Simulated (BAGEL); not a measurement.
# H2 (SMILES [H][H]) at FCI/3-21G (density fitting with qzvpp-jkfit)

Aim: the vertical electron affinity of H2 at FCI/3-21G (density fitting with qzvpp-jkfit), from 2 runs. 

The calculation is run with BAGEL 1.2.2.

3 further runs of the same task are left out: 2 that didn't finish, 1 set aside as unsound or not needed. Runs told in other sessions of the task aren't counted.

**Experimental background.**

H₂ is two protons held by a single σ bond made of one electron pair, and its light nuclei make zero-point motion and isotopic mass matter in almost every measured energy. Coulomb explosion imaging of a supersonic jet gives an equilibrium distance of 1.34 a.u., from a Morse fit to the measured potential [9]. This is unusually short against the accepted value of about 1.4 a.u. and is a poor test of a calculated bond length.

The strength of the bond has been measured very precisely in D₂. Laser spectroscopy of a supersonic beam gives an adiabatic ionization energy of 124745.39374 ± 0.00003 cm⁻¹ between rovibrational ground levels, and a thermochemical cycle then gives D₀ = 36748.36228 ± 0.00003 cm⁻¹ for the centroid of the N = 0 level [5]. The static well depth of D₂ is greater than D₀ by the zero-point energy, roughly 0.19 eV. The static adiabatic ionization energy lies above the measured one by roughly 0.09 eV, because the ion is more weakly bound and has less zero-point energy.

Rotation of H₂ appears in the Raman spectrum of para-enriched gas at about 3 bar and room temperature, with lines at 355 (J = 0→2), 586 (1→3), 812 (2→4) and 1032 cm⁻¹ (3→5) [6]. High in the ground-state well, the v = 11 levels of H₂ with J = 1, 3, 4 and 5 lie at 32937.7554 ± 0.0016, 33186.4791 ± 0.0016, 33380.1025 ± 0.0033 and 33615.5371 ± 0.0018 cm⁻¹ above v = 0, J = 0; they were extracted from two-photon EF–X transitions using known EF level energies [7]. They test the anharmonic part of the potential, not a harmonic frequency.

Electronic excitation weakens the bond. In VUV absorption of D₂, the B state has its v = 0 and v = 1 levels (J = 0) at 90633.47 and 91575.79 cm⁻¹ above the ground level, each ± 0.03 cm⁻¹ [4], a much smaller vibrational spacing than in the ground state. The C ¹Πᵤ⁻ level with v = 0, J = 1 lies at 99424.672 ± 0.006 cm⁻¹, an earlier laser value quoted in [4]. The Q(1) line of the D–X (0,0) band of D₂ is at 113162.66 ± 0.06 cm⁻¹ [8].

Electron energy loss shows broader envelopes. Fits averaged over beam energies of 14–25 keV put the main excitation peak at 12.67 ± 0.02 eV in H₂ and 12.80 ± 0.04 eV in D₂, for gas at about 30 K [2]. A fit with three excitation peaks at 18.6 keV, on gas with 96 % D₂, gives 11.793 ± 0.020, 12.730 ± 0.005 and 14.875 ± 0.011 eV [3]. The two D₂ values near 12.8 eV are not the same quantity: the first is the only excitation peak in its fit, the second is one of three.

The closed shell interacts only weakly with rare gases. At room temperature, the second virial coefficient of the deuteron shielding of dilute D₂, after subtraction of an estimated bulk susceptibility term, is −0.55 ± 0.20 in He, 0.27 ± 0.09 in Ne and −3.78 ± 0.62 ppm mL/mol in Ar [1]. The Ne value is a small difference of two large terms and is opposite in sign to the calculated −0.38 ppm mL/mol, so its sign is not secure.

Sources

[1] "Weak intermolecular interactions in gas-phase NMR" (2011, arXiv:1107.5261)
[2] "Electron scattering on hydrogen and deuterium molecules at 14-25 keV by the "Troitsk nu-mass" experiment" (2016, arXiv:1603.04243)
[3] "Precision measurement of the electron energy-loss function in tritium and deuterium gas for the KATRIN experiment" (2021, arXiv:2105.06930)
[4] "VUV Fourier-transform absorption study of the Lyman and Werner bands in D2" (2012, arXiv:1204.3024)
[5] "Improved Ionization and Dissociation Energies of the Deuterium Molecule" (2022, arXiv:2202.00532)
[6] "Reconversion of Parahydrogen Gas in Surfactant-Coated Glass NMR Tubes" (2023, doi:10.3390/molecules28052329)
[7] "Precision measurements and test of molecular theory in highly excited vibrational states of H2 (v = 11)" (2016, doi:10.1007/s00340-016-6570-1)
[8] "VUV Spectroscopic Study of the D^1\Pi State of Molecular Deuterium" (2013, arXiv:1301.0415)
[9] "Determination of the He-He, Ne-Ne, Ar-Ar, and H$_{2}$ interaction potential by wave function imaging" (2018, arXiv:1802.02787)

The runs below aren't set against these values.

## 1. The molecule

H2: 2 atoms, total charge 0, spin state singlet. As SMILES, `[H][H]`. Geometry: relaxed at PBE0-D4/def2-TZVP.

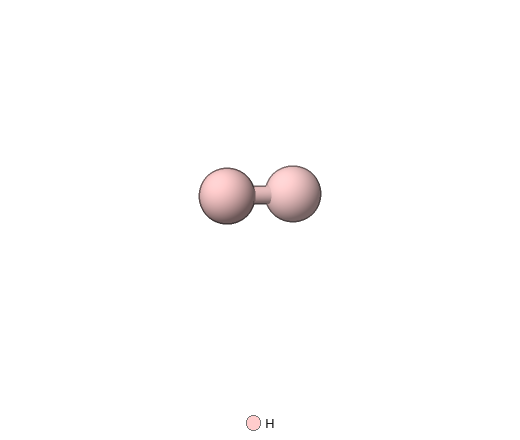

Viewed from a chosen angle; hydrogen pink.

## 2. A single-point energy at FCI/3-21G (density fitting with qzvpp-jkfit)

input.json reads:

```json
{ "bagel" : [

{
  "title" : "molecule",
  "basis" : "3-21g",
  "df_basis" : "qzvpp-jkfit",
  "angstrom" : true,
  "geometry" : [
    { "atom" : "H", "xyz" : [    0.319300,   -0.099200,    0.165500 ] },
    { "atom" : "H", "xyz" : [   -0.319300,    0.099200,   -0.165500 ] }
  ]
},
{ "title" : "hf" },
{ "title" : "fci", "nstate" : 1 }

]}
```

On the command line:

```console
$ BAGEL_NUM_THREADS=1 BAGEL input.json > input.out
```

Standard output:

```text
* using 1 threads per process

  ===============================================================
  ===============================================================

  *** Geometry ***

  { "atom" : "H", "xyz" : [      0.603390,     -0.187461,      0.312750 ] },
  { "atom" : "H", "xyz" : [     -0.603390,      0.187461,     -0.312750 ] },

  Number of auxiliary basis functions:       36

  Since a DF basis is specified, we compute 2- and 3-index integrals:
    o Being stored without compression. Storage requirement is 0.000 GB

  Number of basis functions:        4
  Number of electrons      :        2

    * METHOD: MOLECULE                             0.02

  *** RHF ***

  === Nuclear Repulsion ===
     0.7092142410

      * DIIS with orbital gradients will be used.

  === RHF iteration (3-21g) ===
      0         -1.12074119          0.03001989           0.00
      1         -1.12283410          0.00436507           0.00
      2         -1.12287937          0.00000426           0.00
      3         -1.12287937          0.00000148           0.00
      4         -1.12287937          0.00000162           0.00
      5         -1.12287937          0.00000123           0.00
      6         -1.12287937          0.00000000           0.00
    * SCF iteration converged.

    * Permanent dipole moment:
           (    0.000000,    -0.000000,     0.000000) a.u.

    * METHOD: HF                                   0.02

  ---------------------------
        FCI calculation
  ---------------------------

  Performs exactly the same way as Knowles & Handy 1984 CPL

  o alpha-beta strings
      length:             8
  o size of the space
      determinant space:  16
      spin-adapted space: 10

  o single displacement lists (alpha)
      length:            16
  o single displacement lists (beta)
      length:            16
 Constructing space of all determinants that can formed by removing 1 electron from 1 alpha and 1 beta electrons.

 Space is made up of 4 determinants.
  o forming links

     guess   0:   closed 1...                 open ....

  === FCI iteration ===

      0  0        -1.12287937     5.62e-02      0.00
      1  0        -1.14754968     5.64e-03      0.00
      2  0        -1.14781694     4.58e-04      0.00
      3  0        -1.14781864     2.28e-05      0.00
      4  0        -1.14781865     2.90e-06      0.00
      5  0 *      -1.14781865     1.61e-16      0.00

     * ci vector, state   0, <S^2> = 0.0000
       2...    -0.9926565087
       .2..     0.0846731996

    * METHOD: FCI                                  0.00

  ===============================================================
```

Wall time 0.18 s (1 thread of Arm Neoverse N1, shared host).

## 3. The doublet anion at the same level

input.json reads:

```json
{ "bagel": [

{
  "title": "molecule",
  "basis": "3-21g",
  "df_basis": "qzvpp-jkfit",
  "angstrom": "true",
  "geometry": [
    { "atom": "H", "xyz": [    0.319300,   -0.099200,    0.165500 ] },
    { "atom": "H", "xyz": [   -0.319300,    0.099200,   -0.165500 ] }
  ]
},
{
  "title": "hf"
},
{
  "title": "fci",
  "nstate": 1,
  "charge": -1,
  "nspin": 1
}

]}
```

On the command line:

```console
$ BAGEL_NUM_THREADS=1 BAGEL input.json > input.out
```

Standard output:

```text
* using 1 threads per process

  ===============================================================
  ===============================================================

  *** Geometry ***

  { "atom" : "H", "xyz" : [      0.603390,     -0.187461,      0.312750 ] },
  { "atom" : "H", "xyz" : [     -0.603390,      0.187461,     -0.312750 ] },

  Number of auxiliary basis functions:       36

  Since a DF basis is specified, we compute 2- and 3-index integrals:
    o Being stored without compression. Storage requirement is 0.000 GB

  Number of basis functions:        4
  Number of electrons      :        2

    * METHOD: MOLECULE                             0.02

  *** RHF ***

  === Nuclear Repulsion ===
     0.7092142410

      * DIIS with orbital gradients will be used.

  === RHF iteration (3-21g) ===
      0         -1.12074119          0.03001989           0.00
      1         -1.12283410          0.00436507           0.00
      2         -1.12287937          0.00000426           0.00
      3         -1.12287937          0.00000148           0.00
      4         -1.12287937          0.00000162           0.00
      5         -1.12287937          0.00000123           0.00
      6         -1.12287937          0.00000000           0.00
    * SCF iteration converged.

    * Permanent dipole moment:
           (    0.000000,    -0.000000,     0.000000) a.u.

    * METHOD: HF                                   0.02

  ---------------------------
        FCI calculation
  ---------------------------

  Performs exactly the same way as Knowles & Handy 1984 CPL

  o alpha-beta strings
      length:            10
  o size of the space
      determinant space:  24
      spin-adapted space: 20

  o single displacement lists (alpha)
      length:            36
  o single displacement lists (beta)
      length:            16
 Constructing space of all determinants that can formed by removing 1 electron from 2 alpha and 1 beta electrons.

 Space is made up of 4 determinants.
  o forming links

     guess   0:   closed 1...                 open .1..

  === FCI iteration ===

      0  0        -0.86058288     4.75e-02      0.00
      1  0        -0.88381576     4.93e-03      0.00
      2  0        -0.88410584     4.41e-04      0.00
      3  0        -0.88410879     7.72e-05      0.00
      4  0        -0.88410886     6.95e-06      0.00
      5  0        -0.88410886     6.60e-07      0.00
      6  0        -0.88410886     1.84e-08      0.00
      7  0        -0.88410886     9.05e-10      0.00
      8  0 *      -0.88410886     1.27e-11      0.00

     * ci vector, state   0, <S^2> = 0.7500
       2a..     0.9942655903
       baa.    -0.0532922976

    * METHOD: FCI                                  0.00

  ===============================================================
```

Run time: 0.18 s. Hardware: 1 thread of Arm Neoverse N1, shared host.

## 4. What came out

Level: FCI/3-21G (density fitting with qzvpp-jkfit).

```
                                         quantity        value
                         singlet H2: total energy  -1.14782 Eh
                      doublet anion: total energy  -0.88411 Eh
vertical electron affinity (to the doublet anion)    -7.176 eV
```

What this shows: The anion lies 7.18 eV (165 kcal/mol) above the neutral: the electron isn't bound at this level, and such a value depends on the basis. Without diffuse functions anions come out too high.
